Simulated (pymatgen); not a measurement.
# What a change of the lattice constants does to the lines of SrFe₄Sb₁₂

SrFe₄Sb₁₂ (space group Im3̄, No. 204), with a = 9.178 Å (computed by DFT). Kinematic patterns for X-rays of 0.5 Å, computed for this cell and for copies with all axes scaled by −2.0 % and +2.0 %.

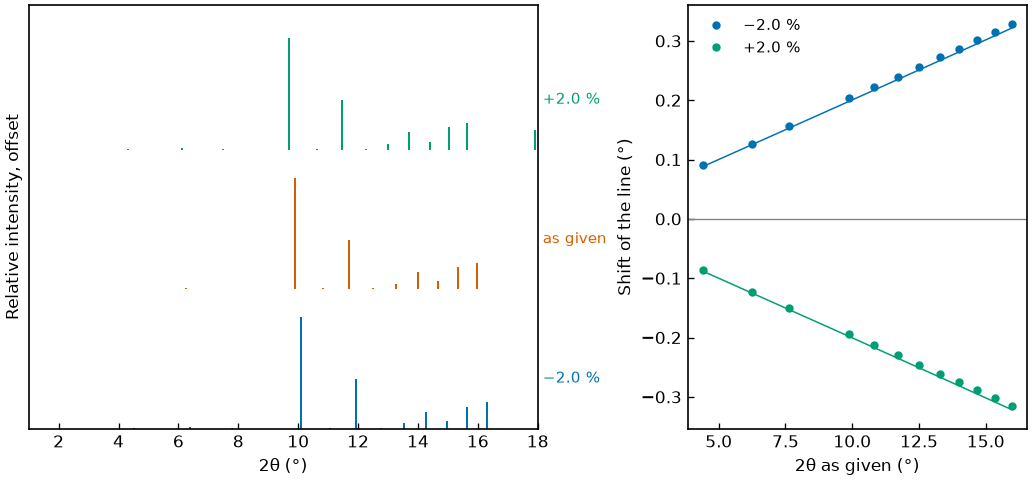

When every axis shrinks by 2.0 %, (110) at 4.42° moves by 0.09° and (413) at 15.97° by 0.33°. Differentiating Bragg's law gives Δ(2θ) = −2 tan θ · Δd/d (the curves on the right), so the same strain shifts lines at high angles most. That's why lattice constants are best taken from them.

Measured cost of the runs behind these results (pymatgen, X-ray powder pattern, SrFe4Sb12): 3 runs, 1.5 s each, on 1 thread of Arm Neoverse V1, shared host.
